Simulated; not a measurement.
# Band structure of GaSe

A single layer of GaSe with a hexagonal cell, 4.8 Å from its lowest to its highest nuclei; a = 3.773 Å in the plane. The plot shows bands calculated with the PBE functional and spin–orbit coupling (a plane-wave cutoff of 420 eV and 9 × 9 × 1 k-points). Dots are the computed points. Zero is the top of the valence band.

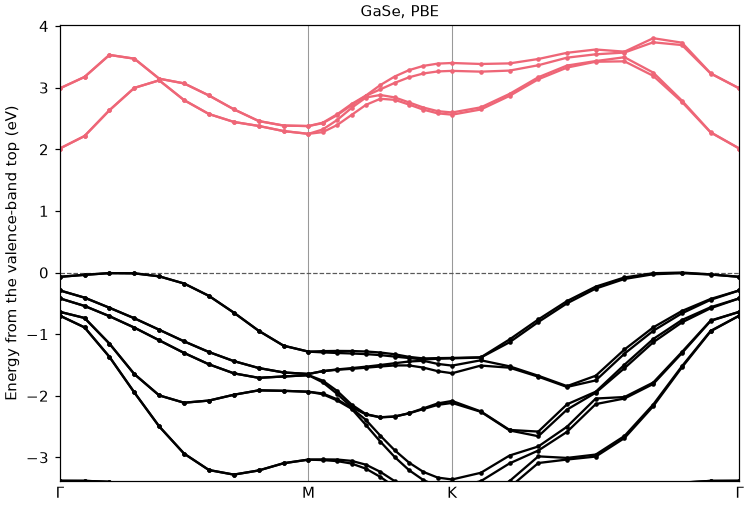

**Where on the path is the highest filled state?** Between Γ and K (about 20 % of the way from Γ). Another maximum, between Γ and M (about 20 % of the way from Γ), lies only 9 meV lower.

**Where does the lowest empty state lie?** At Γ.

**Is the gap on this path direct, and how large is it?** Indirect, 2.01 eV; the smallest vertical gap is 2.08 eV.

PBE as a rule gives too small a gap, so the measured one is probably larger.

The run (SCF and bands, PBE, spin-orbit, GaSe, 4 atoms, k-mesh 9×9×1, cutoff 420 eV) took 12 s on 1 × NVIDIA H100 80GB HBM3 (shared by up to 6 runs) with 3 threads of AMD EPYC 7R13 (Zen 3), shared host.
